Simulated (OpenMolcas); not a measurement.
# Multiconfigurational calculation for Pt³⁺

Pt³⁺. Computed at this level: state-averaged CASSCF, active space 7 electrons in the shell 5d, basis ANO-R0, X2C scalar Hamiltonian, spin-orbit coupling by RASSI with atomic mean-field integrals (OpenMolcas).

### Input
```
&GATEWAY
Coord
1

Pt 0.0 0.0 0.0
Basis=ANO-R0
Group=XYZ
NoMove
AngMom=0.0 0.0 0.0
AMFI
&SEWARD
&RASSCF
FileOrb=start.orb
Symmetry=1
Spin=4
nActEl=7 0 0
Inactive=15 19
Ras2=5 0
CIRoot=10 10 1
SDav=10
CIMx=300
Iter=120 100
PrWF=0.3
OrbListing=Nothing
MaxOrb=0
Atom
>>> COPY $Project.JobIph JOB001
&RASSCF
FileOrb=start.orb
Symmetry=1
Spin=2
nActEl=7 0 0
Inactive=15 19
Ras2=5 0
CIRoot=40 40 1
SDav=40
CIMx=300
Iter=120 100
PrWF=0.3
OrbListing=Nothing
MaxOrb=0
Atom
CIOnly
>>> COPY $Project.JobIph JOB002
&RASSI
NrOfJobIphs=2 10 40
1 2 3 4 5 6 7 8 9 10
1 2 3 4 5 6 7 8 9 10 11 12 13 14 15 16 17 18 19 20 21 22 23 24 25 26 27
28 29 30 31 32 33 34 35 36 37 38 39 40
IphNames
JOB001
JOB002
EJob
SpinOrbit
DIPRint=1.0
SOCoupling=1000.0
Subsets=2
MEES
Property=10
'ANGMOM' 1 'ANGMOM' 2 'ANGMOM' 3 'MLTPL  1' 1 'MLTPL  1' 2 'MLTPL  1' 3
'AMFI' 1 'AMFI' 2 'AMFI' 3 'MLTPL  2' 6
SOProperty=3
'ANGMOM' 1 'ANGMOM' 2 'ANGMOM' 3
```

The file start.orb holds starting orbitals from an earlier step. A driver script formed the levels outside the program, from RASSI's spin-orbit matrix and the active-space energies, averaged over the components of each term or state.

Hardware: 1 thread of Intel Xeon (Granite Rapids), 64 GiB of memory available, shared host.

Run as:
```bash
OMP_NUM_THREADS=1 MOLCAS_MEM=2252 MOLCAS_PROJECT=a pymolcas a.inp > a.log  # once for each step of the input, in one work folder
```

### Output (extracts)
```
--- SEWARD ---
Basis set label: PT.ANO-R...6S4P3D1F.

      Electronic valence basis set:
      ------------------
      Associated Effective Charge  78.000000 au
      Associated Actual Charge     78.000000 au
      Nuclear Model: Finite nucleus - Gaussian distribution
        Gaussian exponent, Xi/bohr**(-2):  1.43099E+08

      Shell  nPrim  nBasis  Cartesian Spherical Contaminant
         s      26       6        X
         p      20       4        X
         d      15       3                 X
         f      10       1                 X
                  Relativistic X2C integrals
                  Atomic mean-field integrals
--- RASSCF ---
Wave function specifications:
      -----------------------------

      Number of closed shell electrons          68
      Number of electrons in active shells       7
      Max number of holes in RAS1 space          0
      Max nr of electrons in RAS3 space          0
      Number of inactive orbitals               34
      Number of active orbitals                  5
      Number of secondary orbitals               1
      Spin quantum number                      1.5
      State symmetry                             1
Orbital specifications:
      -----------------------

      Symmetry species                           1   2
                                                ag  au
      Frozen orbitals                            0   0
      Inactive orbitals                         15  19
      Active orbitals                            5   0
      RAS1 orbitals                              0   0
      RAS2 orbitals                              5   0
      RAS3 orbitals                              0   0
      Secondary orbitals                         1   0
      Deleted orbitals                           0   0
      Number of basis functions                 21  19
      Number of CSFs                            10
      Number of root(s) required                10
      Iter CI   SX   CI       RASSCF       Energy    max ROT     max BLB   max BLB  Level Ln srch  Step   QN
          iter iter root      energy       change     param      element    value   shift minimum  type update
 Nr of preliminary CI iterations:   1
      Total energies have been shifted. Add               -18000.00 au
        1   1    6    0  -408.15303618    0.00E+00  -1.37E-02   15  21 1  1.38E-01*  0.00   0.00    SX    NO
        2   1    4    0  -408.15522294   -2.19E-03* -9.34E-04   15  21 1  9.39E-03*  0.00   0.00    SX    NO
        3   1    3    0  -408.15523233   -9.39E-06* -6.54E-05   15  21 1  6.58E-04*  0.00   0.00    SX    NO
        4   1    2    0  -408.15523238   -4.65E-08* -4.61E-06   15  21 1  4.64E-05   0.00   0.00    SX    NO
        5   1    2    0  -408.15523238   -2.00E-10  -3.51E-07   15  21 1  3.28E-06   0.00   1.17    QN   YES
      Convergence after  5 iterations
        6   1    2    0  -408.15523238   -2.91E-11  -3.51E-07    1  21 1  5.30E-07   0.00   1.17    QN   YES
      Natural orbitals and occupation numbers for root  1
      sym 1:   1.000000   1.818866   1.818866   1.181134   1.181134
      Natural orbitals and occupation numbers for root  2
      sym 1:   1.000000   1.906277   1.093723   1.906277   1.093723
      Natural orbitals and occupation numbers for root  3
      sym 1:   1.794310   1.000000   1.794310   1.205690   1.205690
::    RASSCF root number  1 Total energy: -18408.17191054
::    RASSCF root number  2 Total energy: -18408.17191054
::    RASSCF root number  3 Total energy: -18408.17191054
::    RASSCF root number  4 Total energy: -18408.17191054
::    RASSCF root number  5 Total energy: -18408.17191054
::    RASSCF root number  6 Total energy: -18408.17191054
::    RASSCF root number  7 Total energy: -18408.17191054
::    RASSCF root number  8 Total energy: -18408.11631666
::    RASSCF root number  9 Total energy: -18408.11631666
::    RASSCF root number 10 Total energy: -18408.11631666
--- RASSCF ---
Wave function specifications:
      -----------------------------

      Number of closed shell electrons          68
      Number of electrons in active shells       7
      Max number of holes in RAS1 space          0
      Max nr of electrons in RAS3 space          0
      Number of inactive orbitals               34
      Number of active orbitals                  5
      Number of secondary orbitals               1
      Spin quantum number                      0.5
      State symmetry                             1
Orbital specifications:
      -----------------------

      Symmetry species                           1   2
                                                ag  au
      Frozen orbitals                            0   0
      Inactive orbitals                         15  19
      Active orbitals                            5   0
      RAS1 orbitals                              0   0
      RAS2 orbitals                              5   0
      RAS3 orbitals                              0   0
      Secondary orbitals                         1   0
      Deleted orbitals                           0   0
      Number of basis functions                 21  19
      Number of CSFs                            40
      Number of root(s) required                40
      Iter CI   SX   CI       RASSCF       Energy    max ROT     max BLB   max BLB  Level Ln srch  Step   QN
          iter iter root      energy       change     param      element    value   shift minimum  type update
 Nr of preliminary CI iterations:   1
        1   1    0    0-18408.07075015    0.00E+00   0.00E+00   14  20 1 -3.54E-03*  0.00   0.00    SX    NO
      Natural orbitals and occupation numbers for root  1
      sym 1:   1.296870   1.406401   1.541559   1.443725   1.311446
      Natural orbitals and occupation numbers for root  2
      sym 1:   1.314229   1.296937   1.531576   1.452868   1.404390
      Natural orbitals and occupation numbers for root  3
      sym 1:   1.295727   1.531123   1.305033   1.422431   1.445686
::    RASSCF root number  1 Total energy: -18408.11246911
::    RASSCF root number  2 Total energy: -18408.11246911
::    RASSCF root number  3 Total energy: -18408.11246911
::    RASSCF root number  4 Total energy: -18408.11246911
::    RASSCF root number  5 Total energy: -18408.11246911
::    RASSCF root number  6 Total energy: -18408.11246911
::    RASSCF root number  7 Total energy: -18408.11246911
::    RASSCF root number  8 Total energy: -18408.11246911
::    RASSCF root number  9 Total energy: -18408.11246911
::    RASSCF root number 10 Total energy: -18408.09393782
::    RASSCF root number 11 Total energy: -18408.09393782
::    RASSCF root number 12 Total energy: -18408.09393782
::    RASSCF root number 13 Total energy: -18408.09393782
::    RASSCF root number 14 Total energy: -18408.09393782
::    RASSCF root number 15 Total energy: -18408.09393782
::    RASSCF root number 16 Total energy: -18408.09393782
::    RASSCF root number 17 Total energy: -18408.09393782
::    RASSCF root number 18 Total energy: -18408.09393782
::    RASSCF root number 19 Total energy: -18408.09393782
::    RASSCF root number 20 Total energy: -18408.09393782
::    RASSCF root number 21 Total energy: -18408.09393782
::    RASSCF root number 22 Total energy: -18408.09393782
::    RASSCF root number 23 Total energy: -18408.09393782
::    RASSCF root number 24 Total energy: -18408.08648656
::    RASSCF root number 25 Total energy: -18408.08648656
::    RASSCF root number 26 Total energy: -18408.08648656
::    RASSCF root number 27 Total energy: -18408.08648656
::    RASSCF root number 28 Total energy: -18408.08648656
::    RASSCF root number 29 Total energy: -18408.03834394
::    RASSCF root number 30 Total energy: -18408.03834394
--- RASSI ---
SPIN-FREE ENERGIES:
  (Shifted by EMIN (a.u.) =     -18408.1719105425)

 SF State       Relative EMIN(au)   Rel lowest level(eV)    D:o, cm**(-1)      L_eff

     1             0.0000000000        0.0000000000              0.0000         3.0
     2             0.0000000000        0.0000000000              0.0000         3.0
     3             0.0000000000        0.0000000000              0.0000         3.0
     4             0.0000000000        0.0000000000              0.0000         3.0
     5             0.0000000000        0.0000000000              0.0000         3.0
     6             0.0000000000        0.0000000000              0.0000         3.0
     7             0.0000000000        0.0000000000              0.0000         3.0
     8             0.0555938789        1.5127865128          12201.4461         1.0
     9             0.0555938789        1.5127865128          12201.4461         1.0
    10             0.0555938789        1.5127865128          12201.4461         1.0
    11             0.0594414316        1.6174837541          13045.8863         4.0
    12             0.0594414316        1.6174837541          13045.8863         4.0
    13             0.0594414316        1.6174837541          13045.8863         4.0
    14             0.0594414316        1.6174837541          13045.8863         4.0
    15             0.0594414316        1.6174837541          13045.8863         4.0
    16             0.0594414316        1.6174837541          13045.8863         4.0
    17             0.0594414316        1.6174837541          13045.8863         4.0
    18             0.0594414316        1.6174837541          13045.8863         4.0
    19             0.0594414316        1.6174837541          13045.8863         4.0
    20             0.0779727246        2.1217459247          17113.0350         3.8
    21             0.0779727246        2.1217459247          17113.0350         3.9
    22             0.0779727246        2.1217459247          17113.0350         4.2
    23             0.0779727246        2.1217459247          17113.0350         4.9
    24             0.0779727246        2.1217459247          17113.0350         4.9
    25             0.0779727246        2.1217459247          17113.0350         4.9
    26             0.0779727246        2.1217459247          17113.0350         4.2
    27             0.0779727246        2.1217459247          17113.0350         4.7
    28             0.0779727246        2.1217459247          17113.0350         4.9
    29             0.0779727246        2.1217459247          17113.0350         4.8
    30             0.0779727246        2.1217459247          17113.0350         4.3
    31             0.0779727246        2.1217459247          17113.0350         3.5
    32             0.0779727246        2.1217459247          17113.0350         4.4
    33             0.0779727246        2.1217459247          17113.0350         4.2
    34             0.0854239823        2.3245049784          18748.3970         2.0
    35             0.0854239823        2.3245049784          18748.3970         2.0
    36             0.0854239823        2.3245049784          18748.3970         2.0
    37             0.0854239823        2.3245049784          18748.3970         2.0
    38             0.0854239823        2.3245049784          18748.3970         2.0
    39             0.1335666035        3.6345324371          29314.4811         3.0
    40             0.1335666035        3.6345324371          29314.4811         3.0
Eigenvalues of complex Hamiltonian:
   -----------------------------------
  (Shifted by EMIN (a.u.) =     -18408.1719105425)

 SO State       Relative EMIN(au)   Rel lowest level(eV)    D:o, cm**(-1)     J-value

     1            -0.0391880747        0.0000000000              0.0000         3.0
     2            -0.0391880747        0.0000000000              0.0000         3.6
     3            -0.0391880747        0.0000000000              0.0000         3.9
     4            -0.0391880747        0.0000000000              0.0000         3.7
     5            -0.0391880747        0.0000000000              0.0000         3.8
     6            -0.0391880747        0.0000000000              0.0000         3.7
     7            -0.0391880747        0.0000000000              0.0000         2.4
     8            -0.0391880747        0.0000000000              0.0000         3.7
     9            -0.0391880747        0.0000000000              0.0000         4.0
    10            -0.0391880747        0.0000000000              0.0000         3.8
    11            -0.0033339640        0.9756400543           7869.0677         2.4
    12            -0.0033339640        0.9756400543           7869.0677         2.8
    13            -0.0033339640        0.9756400543           7869.0677         2.9
    14            -0.0033339640        0.9756400543           7869.0677         2.9
    15            -0.0033339640        0.9756400543           7869.0677         2.8
    16            -0.0033339640        0.9756400543           7869.0677         2.6
    17            -0.0033339640        0.9756400543           7869.0677         3.2
    18            -0.0033339640        0.9756400543           7869.0677         2.7
    19             0.0075140553        1.2708296969          10249.9328         2.0
    20             0.0075140553        1.2708296968          10249.9328         2.3
    21             0.0075140553        1.2708296969          10249.9328         1.9
    22             0.0075140553        1.2708296969          10249.9328         1.5
    23             0.0075140553        1.2708296969          10249.9328         1.6
    24             0.0075140553        1.2708296968          10249.9328         2.3
    25             0.0103582522        1.3482242394          10874.1618         1.0
    26             0.0103582522        1.3482242395          10874.1618         1.3
    27             0.0103582522        1.3482242394          10874.1618         1.0
    28             0.0103582522        1.3482242395          10874.1618         1.3
    29             0.0309678059        1.9090387634          15397.4360         1.0
    30             0.0309678059        1.9090387634          15397.4360         1.0
    31             0.0309678059        1.9090387634          15397.4360         1.3
    32             0.0309678059        1.9090387634          15397.4360         1.3
    33             0.0398071881        2.1495706080          17337.4562         1.9
    34             0.0398071881        2.1495706081          17337.4562         1.9
    35             0.0398071881        2.1495706080          17337.4562         2.0
    36             0.0398071881        2.1495706081          17337.4562         2.0
    37             0.0398071881        2.1495706081          17337.4562         2.1
    38             0.0398071881        2.1495706081          17337.4562         1.8
    39             0.0413869207        2.1925573211          17684.1674         3.9
    40             0.0413869207        2.1925573211          17684.1674         3.8
    41             0.0413869207        2.1925573212          17684.1674         3.4
Weights of the five most important spin-orbit-free states for each spin-orbit state.

 SO State  Total energy (au)           Spin-free states, spin, and weights
 -------------------------------------------------------------------------------------------------------
    1        -0.039188       7 1.5  0.2470    6 1.5  0.1675    5 1.5  0.1421    3 1.5  0.1163    2 1.5  0.0760
    2        -0.039188       3 1.5  0.1872    5 1.5  0.1610    6 1.5  0.1301    1 1.5  0.1168    7 1.5  0.0951
    3        -0.039188       7 1.5  0.2400    1 1.5  0.1961    4 1.5  0.1113    6 1.5  0.1069    5 1.5  0.1023
    4        -0.039188       2 1.5  0.1750    6 1.5  0.1642    4 1.5  0.1353    1 1.5  0.1203    7 1.5  0.1017
    5        -0.039188       4 1.5  0.1749    2 1.5  0.1673    3 1.5  0.1273    6 1.5  0.1109    5 1.5  0.1020
    6        -0.039188       2 1.5  0.2375    4 1.5  0.1870    5 1.5  0.1693    1 1.5  0.1131    7 1.5  0.0739
    7        -0.039188       6 1.5  0.2583    3 1.5  0.2144    7 1.5  0.1381    2 1.5  0.1131    1 1.5  0.0608
    8        -0.039188       5 1.5  0.1940    3 1.5  0.1703    1 1.5  0.1591    6 1.5  0.1408    4 1.5  0.0984
    9        -0.039188       1 1.5  0.1734    7 1.5  0.1724    2 1.5  0.1613    3 1.5  0.1501    4 1.5  0.1381
   10        -0.039188       4 1.5  0.2101    5 1.5  0.2092    1 1.5  0.1420    2 1.5  0.1349    3 1.5  0.0922
   11        -0.003334       3 1.5  0.2688    6 1.5  0.2203    4 1.5  0.1662    1 1.5  0.1056    2 1.5  0.1033
   12        -0.003334       1 1.5  0.2170    6 1.5  0.1720    2 1.5  0.1703    5 1.5  0.1534    3 1.5  0.1432
```

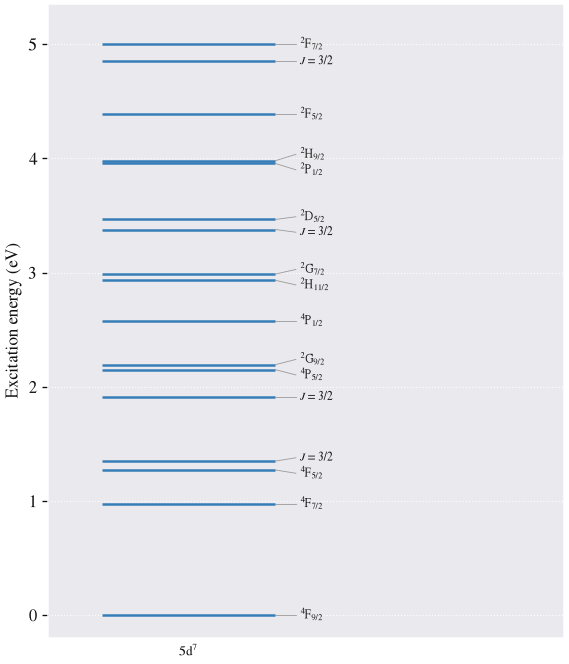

Level diagram of Pt³⁺. The lowest level is 5d⁷ ⁴F₉/₂. The first excited level, 5d⁷ ⁴F₇/₂, lies at 0.976 eV. All levels drawn have even parity, so no electric dipole line joins them. The leading LS term holds 73 % of a level on average, 87 % of the ground level. The ground level has g = 1.304. Spin-orbit coupling puts the ground level 1.07 eV below the lowest spin-free term.

| Configuration | Level | E (eV) | LS purity (%) |
| --- | --- | --- | --- |
| 5d⁷ | ⁴F₉/₂ | 0 | 87 |
| 5d⁷ | ⁴F₇/₂ | 0.9756 | 97 |
| 5d⁷ | ⁴F₅/₂ | 1.271 | 76 |
| 5d⁷ | J = 3/2 (even, mixed) | 1.348 | 45 |
| 5d⁷ | J = 3/2 (even, mixed) | 1.909 | 40 |
| 5d⁷ | ⁴P₅/₂ | 2.150 | 85 |
| 5d⁷ | ²G₉/₂ | 2.193 | 63 |
| 5d⁷ | ⁴P₁/₂ | 2.578 | 69 |
| 5d⁷ | ²H₁₁/₂ | 2.933 | 100 |
| 5d⁷ | ²G₇/₂ | 2.986 | 90 |
| 5d⁷ | J = 3/2 (even, mixed) | 3.377 | 43 |
| 5d⁷ | ²D₅/₂ | 3.465 | 77 |
| 5d⁷ | ²P₁/₂ | 3.956 | 69 |
| 5d⁷ | ²H₉/₂ | 3.979 | 74 |
| 5d⁷ | ²F₅/₂ | 4.388 | 91 |
| 5d⁷ | J = 3/2 (even, mixed) | 4.849 | 48 |
| 5d⁷ | ²F₇/₂ | 5.000 | 92 |

### Key numbers

- outcome: converged
- lowest level: 5d⁷ ⁴F₉/₂
- first excited level: 5d⁷ ⁴F₇/₂, 7,869 cm⁻¹
- energy of the lowest spin-free term: −18408.17191 hartree
- energy of the lowest spin-orbit level: −18408.21110 hartree
- largest spread among components of a term: 0.0 cm⁻¹
- wall time: 8.3 s

### Remarks

Without dynamic correlation the splittings between terms come out too large, often by 20 to 50 %. To bear in mind: small basis contracted for the neutral atom, rough for a high charge; only configurations of the active space are included.
